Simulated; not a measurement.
# Al 3p states at the surface of Al

A free-standing slab of Al with (211) faces, 16 atomic layers thick. Calculated with the PBEsol functional (a plane-wave cutoff of 420 eV and 16 × 16 × 1 k-points). Curves are smoothed (Gaussian, σ = 0.15 eV).

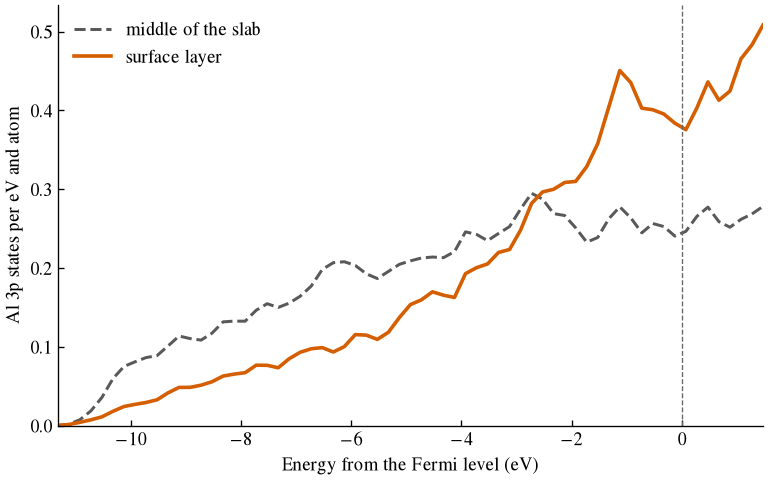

In the range drawn the filled Al 3p states of a surface atom lie at −3.13 eV on average, those of an atom in the middle of the slab at −4.33 eV. At the Fermi level the surface atom has 0.38 Al 3p states per eV, the inner one 0.24.

So thin a slab has no true bulk in its middle.

Cost of the run (SCF, states at listed k-points, fields at the nuclei and DOS, PBEsol, Al, 16 atoms, k-mesh 16×16×1, cutoff 420 eV): 75 s of wall time on 2 threads of Arm Neoverse V2, shared host.
